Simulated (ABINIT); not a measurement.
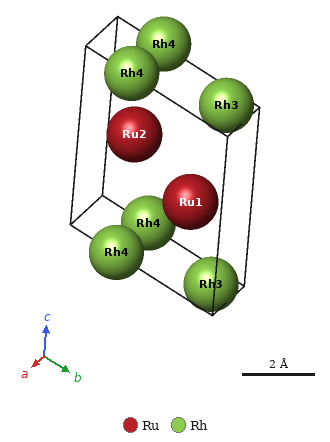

Fig. 1: The structure as given in the input (spheres-only view of the cell of the calculation, set on other vectors, seen slightly off an axis; atoms are numbered from 1 in the order of the input). An atom can appear more than once, as a periodic image.

# Positron calculation of RuRh (part 1 of 2)

- system: RuRh (4 atoms in the cell)
- method: Kohn-Sham DFT of a periodic cell, LDA-Teter, JTH PAW LDA v2.0, no spin polarisation (ABINIT 10.8.3)

The structure derives from a Materials Project entry.

## Input
```
# Datasets
ndtset 2

# Pseudopotentials
pp_dirpath "./"
pseudos "Ru.LDA_PW-JTH.xml, Rh.LDA_PW-JTH.xml"

# Structure
acell 3*1.0
rprim
    -5.0784171817    -0.0622199319    -0.0016274132
     0.1077680762     8.9950674026     0.0595779058
     2.4827427428    -4.5209935929    -8.1915041893
ntypat 2
znucl 44 45
natom 4
typat 1 1 2 2
chkprim 0
chksymtnons 0
tolsym 1.0e-6
xred
   0.6585820400   0.7277947000   0.4823831300
   0.2555739000   0.2686957700   0.4946897600
   0.5708741600   0.1506467000   0.0151170000
   0.0149698900   0.6861961600   0.0078101000

# Plane-wave basis
ecut 16.0
pawecutdg 32.0

# Exchange and correlation
ixc 1

# SCF cycle
nstep 80

# Output
iomode 3
prteig 0
prtebands 0
prtwf 0

# Dataset 1: electrons
kptopt1 1
ngkpt1 7 5 4
nshiftk1 1
shiftk1 0.0 0.0 0.0
nband1 40
occopt1 7
tsmear1 0.2 eV
tolvrs1 1.0e-10
prtden1 1

# Dataset 2: positron in the electrons' density
positron2 1
ixcpositron2 1
getden2 1
kptopt2 0
nkpt2 1
kpt2 0.0 0.0 0.0
nband2 1
occopt2 2
occ2 1.0
posocc2 1.0
toldfe2 1.0e-7
nline2 10
nnsclo2 2
optforces2 0
optstress2 0
prtden2 0
```

Machine: 1 thread of Arm Neoverse V1, 24 GiB of memory available, shared host.

Run as:
```bash
abinit run.abi > log 2>&1
```

## What the program printed
```
.Version 10.8.3 of ABINIT
 DATASET    1 : space group P1 (#  1); Bravais aP (primitive triclinic)
================================================================================
 Values of the parameters that define the memory need for DATASET  1.
     intxc =       0    ionmov =       0      iscf =      17    lmnmax =      18
     lnmax =       6     mgfft =      36  mpssoang =       3    mqgrid =    3001
     natom =       4  nloc_mem =       2    nspden =       1   nspinor =       1
    nsppol =       1      nsym =       1    n1xccc =       1    ntypat =       2
    occopt =       7   xclevel =       1
       mpw =        1152          nfft =       25920          nkpt =          71
 PAW method is used; the additional fine FFT grid is defined by:
   mgfftf=        50    nfftf =     64800
================================================================================
================================================================================

 DATASET    2 : space group P1 (#  1); Bravais aP (primitive triclinic)
================================================================================
 Values of the parameters that define the memory need for DATASET  2.
     intxc =       0    ionmov =       0      iscf =      17    lmnmax =      18
     lnmax =       6     mgfft =      36  mpssoang =       3    mqgrid =    3001
     natom =       4  nloc_mem =       2    nspden =       1   nspinor =       1
    nsppol =       1      nsym =       1    n1xccc =       1    ntypat =       2
    occopt =       2   xclevel =       1
       mpw =         574          nfft =       25920          nkpt =           1
 PAW method is used; the additional fine FFT grid is defined by:
   mgfftf=        50    nfftf =     64800
================================================================================
================================================================================

--------------------------------------------------------------------------------
------------- Echo of variables that govern the present computation ------------
--------------------------------------------------------------------------------
 -outvars: echo values of preprocessed input variables --------
            acell      1.0000000000E+00  1.0000000000E+00  1.0000000000E+00 Bohr
              amu      1.01070000E+02  1.02905500E+02
          chkprim           0
      chksymtnons           0
             ecut      1.60000000E+01 Hartree
           getden1          0
           getden2          1
                       outvar_i_n : Printing only first  50 k-points.
           jdtset        1    2
                       outvar_i_n : Printing only first  50 k-points.
           kptopt1          1
           kptopt2          0
         kptrlatt        7    0    0      0    5    0      0    0    4
          kptrlen1     3.55515901E+01
          kptrlen2     3.00000000E+01
            natom           4
            nband1         40
            nband2          1
           ndtset           2
            ngfft          20      36      36
          ngfftdg          27      48      50
             nkpt1         71
             nkpt2          1
            nline1          4
            nline2         10
           nnsclo1          0
           nnsclo2          2
            nstep          80
             nsym           1
           ntypat           2
                       prtocc : prtvol=0, do not print more k-points.
           occopt1          7
           occopt2          2
        optforces1          2
        optforces2          0
        optstress1          1
        optstress2          0
        pawecutdg      3.20000000E+01 Hartree
         positron1          0
         positron2          1
           prtden1          1
           prtden2          0
        prtebands           0
           prteig           0
            prtwf           0
            rprim     -5.0784171817E+00 -6.2219931900E-02 -1.6274132000E-03
                       1.0776807620E-01  8.9950674026E+00  5.9577905800E-02
                       2.4827427428E+00 -4.5209935929E+00 -8.1915041893E+00
           shiftk1     0.00000000E+00  0.00000000E+00  0.00000000E+00
           shiftk2     5.00000000E-01  5.00000000E-01  5.00000000E-01
          spgroup           1
           toldfe1     0.00000000E+00 Hartree
           toldfe2     1.00000000E-07 Hartree
           tolsym      1.00000000E-06
           tolvrs1     1.00000000E-10
           tolvrs2     0.00000000E+00
           tsmear1     7.34986444E-03 Hartree
           tsmear2     1.00000000E-02 Hartree
            typat      1  1  2  2
           useylm           1
                       outvars : Printing only first  50 k-points.
           xangst     -1.0945967615E+00  2.2885508925E+00 -2.0686355963E+00
                      -2.1572780628E-02  8.7073747672E-02 -2.1361089203E+00
                      -1.5057052854E+00  6.6211372739E-01 -6.1270678584E-02
                       9.1638477835E-03  3.2471053815E+00 -1.2233888587E-02
            xcart     -2.0684880976E+00  4.3247344120E+00 -3.9091547313E+00
                      -4.0766647161E-02  1.6454553586E-01 -4.0366608345E+00
                      -2.8453706156E+00  1.2512136090E+00 -1.1578480207E-01
                       1.7317162570E-02  6.1361398730E+00 -2.3118698885E-02
             xred      6.5858204000E-01  7.2779470000E-01  4.8238313000E-01
                       2.5557390000E-01  2.6869577000E-01  4.9468976000E-01
                       5.7087416000E-01  1.5064670000E-01  1.5117000000E-02
                       1.4969890000E-02  6.8619616000E-01  7.8101000000E-03
            znucl       44.00000   45.00000

================================================================================

 chkinp: Checking input parameters for consistency, jdtset=   1.

 chkinp: Checking input parameters for consistency, jdtset=   2.

================================================================================
== DATASET  1 ==================================================================

--- !DatasetInfo
iteration_state: {dtset: 1, }
dimensions: {natom: 4, nkpt: 71, mband: 40, nsppol: 1, nspinor: 1, nspden: 1, mpw: 1152, }
cutoff_energies: {ecut:  16.0, pawecutdg:  32.0, }
electrons: {nelect:   6.60000000E+01, charge:   0.00000000E+00, occopt:   7.00000000E+00, tsmear:   7.34986444E-03, }
meta: {optdriver: 0, ionmov: 0, optcell: 0, iscf: 17, paral_kgb: 0, }
...

 Exchange-correlation functional for the present dataset will be:
  LDA: new Teter (4/93) with spin-polarized option - ixc=1
  S. Goedecker, M. Teter, J. Huetter, PRB 54, 1703 (1996)

 Real(R)+Recip(G) space primitive vectors, cartesian coordinates (Bohr,Bohr^-1):
 R(1)= -5.0784172 -0.0622199 -0.0016274  G(1)= -0.1969260  0.0027648 -0.0612117
 R(2)=  0.1077681  8.9950674  0.0595779  G(2)= -0.0013474  0.1115988 -0.0620012
 R(3)=  2.4827427 -4.5209936 -8.1915042  G(3)=  0.0000293  0.0008111 -0.1225165
 Unit cell volume ucvol=  3.7279881E+02 bohr^3
 Angles (23,13,12)=  1.18003695E+02  1.04505162E+02  9.13884507E+01 degrees

 Coarse grid specifications (used for wave-functions):

 getcut: wavevector=  0.0000  0.0000  0.0000  ngfft=  20  36  36
         ecut(hartree)=     16.000   => boxcut(ratio)=   2.06703

 Fine grid specifications (used for densities):

 getcut: wavevector=  0.0000  0.0000  0.0000  ngfft=  27  48  50
         ecut(hartree)=     32.000   => boxcut(ratio)=   2.01072

--- Pseudopotential description ------------------------------------------------
- pspini: atom type   1  psp file is ./Ru.LDA_PW-JTH.xml
 Pseudopotential format is: paw10
 basis_size (lnmax)=  6 (lmn_size= 18), orbitals=   0   0   1   1   2   2
 Spheres core radius: rc_sph= 2.21046734
 Shapefunction is SIN type: shapef(r)=[sin(pi*r/rshp)/(pi*r/rshp)]**2
 Radius for shape functions =  2.00219127
 Compensation charge density is not taken into account in XC energy/potential

- pspini: atom type   2  psp file is ./Rh.LDA_PW-JTH.xml
 Pseudopotential format is: paw10
 basis_size (lnmax)=  6 (lmn_size= 18), orbitals=   0   0   1   1   2   2
 Spheres core radius: rc_sph= 2.21251062
 Shapefunction is SIN type: shapef(r)=[sin(pi*r/rshp)/(pi*r/rshp)]**2
 Radius for shape functions =  2.00372819
 Compensation charge density is not taken into account in XC energy/potential

   6.99618780E+03                                ecore*ucvol(ha*bohr**3)
--------------------------------------------------------------------------------

================================================================================

--- !BeginCycle
iteration_state: {dtset: 1, }
solver: {iscf: 17, nstep: 80, nline: 4, wfoptalg: 10, }
tolerances: {tolvrs: 1.00E-10, }
...

     iter   Etot(hartree)      deltaE(h)  residm     nres2
 ETOT  1  -411.25883708862    -4.113E+02 5.534E+00 3.209E+01
 ETOT  2  -415.54353647127    -4.285E+00 1.671E-01 1.173E+02
 ETOT  3  -415.16727176104     3.763E-01 1.415E-01 8.752E+00
 ETOT  4  -415.18448614587    -1.721E-02 4.975E-02 8.263E+00
 ETOT  5  -415.18304182559     1.444E-03 8.512E-03 4.066E+00
 ETOT  6  -415.17969492260     3.347E-03 4.188E-03 1.766E+00
 ETOT  7  -415.17717083594     2.524E-03 1.609E-03 1.076E-01
 ETOT  8  -415.17721903639    -4.820E-05 1.016E-03 3.308E-02
 ETOT  9  -415.17718544567     3.359E-05 8.736E-04 1.344E-02
 ETOT 10  -415.17716867724     1.677E-05 2.294E-04 2.168E-03
 ETOT 11  -415.17719060020    -2.192E-05 1.869E-04 3.912E-04
 ETOT 12  -415.17719050869     9.151E-08 7.491E-05 2.112E-04
 ETOT 13  -415.17719014106     3.676E-07 5.655E-05 2.518E-05
 ETOT 14  -415.17719013095     1.010E-08 2.783E-05 9.880E-06
 ETOT 15  -415.17719011061     2.035E-08 1.813E-05 2.896E-06
 ETOT 16  -415.17719010364     6.961E-09 1.043E-05 9.001E-07
 ETOT 17  -415.17719010312     5.265E-10 5.635E-06 8.829E-08
 ETOT 18  -415.17719010305     6.565E-11 3.938E-06 6.656E-08
 ETOT 19  -415.17719010290     1.563E-10 1.750E-06 3.154E-09
 ETOT 20  -415.17719010291    -1.023E-11 1.493E-06 3.101E-09
 ETOT 21  -415.17719010290     6.310E-12 6.669E-07 2.724E-10
 ETOT 22  -415.17719010290    -1.478E-12 5.672E-07 9.853E-11

 At SCF step   22       nres2   =  9.85E-11 < tolvrs=  1.00E-10 =>converged.

 Cartesian components of stress tensor (hartree/bohr^3)
  sigma(1 1)=  1.80087896E-04  sigma(3 2)=  3.83621902E-05
  sigma(2 2)=  2.83597297E-04  sigma(3 1)= -1.14993197E-04
  sigma(3 3)=  1.67237933E-04  sigma(2 1)=  6.80644330E-05

--- !ResultsGS
iteration_state: {dtset: 1, }
comment   : Summary of ground state results
lattice_vectors:
- [ -5.0784172,  -0.0622199,  -0.0016274, ]
- [  0.1077681,   8.9950674,   0.0595779, ]
- [  2.4827427,  -4.5209936,  -8.1915042, ]
lattice_lengths: [   5.07880,    8.99591,    9.68009, ]
lattice_angles: [118.004, 104.505,  91.388, ] # degrees, (23, 13, 12)
lattice_volume:   3.7279881E+02
convergence: {deltae: -1.478E-12, res2:  9.853E-11, residm:  5.672E-07, diffor: null, }
etotal    :  -4.15177190E+02
entropy   :   0.00000000E+00
fermie    :   5.60415926E-01
cartesian_stress_tensor: # hartree/bohr^3
- [  1.80087896E-04,   6.80644330E-05,  -1.14993197E-04, ]
- [  6.80644330E-05,   2.83597297E-04,   3.83621902E-05, ]
- [ -1.14993197E-04,   3.83621902E-05,   1.67237933E-04, ]
pressure_GPa:  -6.1875E+00
xred      :
- [  6.5858E-01,   7.2779E-01,   4.8238E-01, Ru]
- [  2.5557E-01,   2.6870E-01,   4.9469E-01, Ru]
- [  5.7087E-01,   1.5065E-01,   1.5117E-02, Rh]
- [  1.4970E-02,   6.8620E-01,   7.8101E-03, Rh]
cartesian_forces: # hartree/bohr
- [ -3.84634880E-02,   2.04547917E-02,  -1.12981530E-02, ]
- [  5.04523515E-03,  -2.71186025E-02,  -2.40135085E-02, ]
- [  2.58156799E-02,   2.99572487E-02,   2.78083976E-02, ]
- [  7.60257296E-03,  -2.32934380E-02,   7.50326388E-03, ]
force_length_stats: {min:   2.56258139E-02, max:   4.83445246E-02, mean:   3.88869720E-02, }
...

 Integrated electronic density in atomic spheres:
 ------------------------------------------------
 Atom  Sphere_radius  Integrated_density
    1        2.21047         13.71517493
    2        2.21047         13.71946730
    3        2.21251         14.92271011
    4        2.21251         14.91776241

================================================================================

 ----iterations are completed or convergence reached----

 Mean square residual over all n,k,spin=   29.058E-11; max=  56.718E-08
 reduced coordinates (array xred) for    4 atoms
       0.658582040000      0.727794700000      0.482383130000
       0.255573900000      0.268695770000      0.494689760000
       0.570874160000      0.150646700000      0.015117000000
       0.014969890000      0.686196160000      0.007810100000
 rms dE/dt=  2.0008E-01; max dE/dt=  2.9928E-01; dE/dt below (all hartree)
    1      -0.194167805401     -0.179592074285      0.095570406682
    2       0.023806935362      0.244402516138     -0.331687458796
    3       0.132923510060     -0.274324443506      0.299283788996
    4       0.037083455914      0.207841600826     -0.062573353124

 cartesian coordinates (angstrom) at end:
    1     -1.09459676150541     2.28855089249778    -2.06863559627807
    2     -0.02157278062769     0.08707374767220    -2.13610892031733
    3     -1.50570528535076     0.66211372739299    -0.06127067858358
    4      0.00916384778355     3.24710538150674    -0.01223388858718

 cartesian forces (hartree/bohr) at end:
    1     -0.03846348800863     0.02045479174791    -0.01129815297303
    2      0.00504523515126    -0.02711860246997    -0.02401350853487
    3      0.02581567989780     0.02995724867709     0.02780839762504
    4      0.00760257295957    -0.02329343795503     0.00750326388287
 frms,max,avg= 2.3016088E-02 3.8463488E-02  -1.799E-05  4.678E-05 -1.316E-05 h/b
```

Run time: the ABINIT run behind this (4 atoms in its input) took 4.1 min (wall time) on one thread of Arm Neoverse V1. The machine was shared with other jobs.
